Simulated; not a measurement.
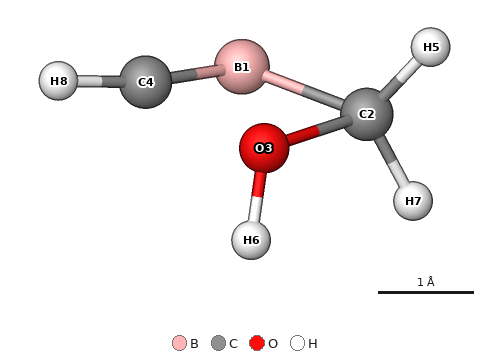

*The structure as given in the input (ball-and-stick view, seen at a tilt; atoms are numbered from 1 in the order of the input).*

# C2H4BO (charge +1): single-point calculation

C2H4BO, charge +1, computed with RKS B3LYP-D4/def2-TZVPP.

The geometry comes from this level: PBE0-D4/def2-TZVP.

**The input**
```yaml
crystal:
  periodic: [false, false, false]
  atoms:
    - {symbol: B, position_ang: [-0.823070, 0.206613, -0.947042]}
    - {symbol: C, position_ang: [0.002079, 1.457308, -0.605842]}
    - {symbol: O, position_ang: [0.325089, 0.459436, 0.536214]}
    - {symbol: C, position_ang: [-0.698479, -0.704670, 0.077853]}
    - {symbol: H, position_ang: [-0.485137, 2.308447, -0.137749]}
    - {symbol: H, position_ang: [1.236830, 0.128502, 0.408844]}
    - {symbol: H, position_ang: [0.917886, 1.707288, -1.137251]}
    - {symbol: H, position_ang: [-0.785401, -1.528344, 0.762541]}
basis:
  gaussian: {orbitals: def2-TZVPP}
total_charge: 1
hamiltonian: {xc: {name: B3LYP}, dispersion: d4}
```

Run on 2 threads of Intel Xeon @ 2.50GHz, 31 GiB of memory available, shared host.

Launched with:
```bash
dft run in.yaml --threads 2 --pin off --events-out ev --progress --plain --max-ram 4352MiB
```

**Log**
```
Functional definition: B3LYP
  name "B3LYP"
  cite "Stephens, Devlin, Chabalowski & Frisch, J. Phys. Chem. 98, 11623 (1994) doi:10.1021/j100096a001"
  cite "Becke, Phys. Rev. A 38, 3098 (1988) doi:10.1103/PhysRevA.38.3098"
  cite "Lee, Yang & Parr, Phys. Rev. B 37, 785 (1988) doi:10.1103/PhysRevB.37.785"
  cite "Vosko, Wilk & Nusair, Can. J. Phys. 58, 1200 (1980) doi:10.1139/p80-159"
  parameter a0 = 0.2
  parameter ax = 0.72
  parameter ac = 0.81
  exchange = (1 - a0 - ax)*slater_x + ax*b88_x + a0*exact_x
  correlation = (1 - ac)*vwn_rpa_c + ac*lyp_c
916 factors; their error is unknown
mean field evaluation 1: about -4837.4031 eV, gradient 8.3e1 eV
mean field evaluation 2: about -4797.5112 eV, gradient 1.5e2 eV
mean field evaluation 4: about -4851.4557 eV, gradient 1.1e1 eV
mean field evaluation 8: about -4851.6762 eV, gradient 1.2e-1 eV
mean field evaluation 16: about -4851.6694 eV, gradient 4.2e-4 eV
mean field -4851.66936623 eV, -178.2955606295 hartree, gradient 5.2e-5 eV, S^2 0.000000; 0 other end points of the search recorded, 0 dependent functions left out
reference -4851.66959112 eV, -178.2955688940 hartree; 14, 14 occupied and 166, 166 virtual orbitals, 916 factors
Total energy: -4851.83901075 eV, -178.3017949505 hartree
```

**Results in brief**

| quantity | value |
| --- | --- |
| outcome | converged |
| total energy | −4851.8390 eV |
| mean-field energy | −4851.6696 eV |
| dispersion energy | −0.1694 eV |
| SCF solution under orbital rotations | stable |
| wall time | 2.4 s (CPU time 4.3 s) |
| peak memory | 0.33 GiB |
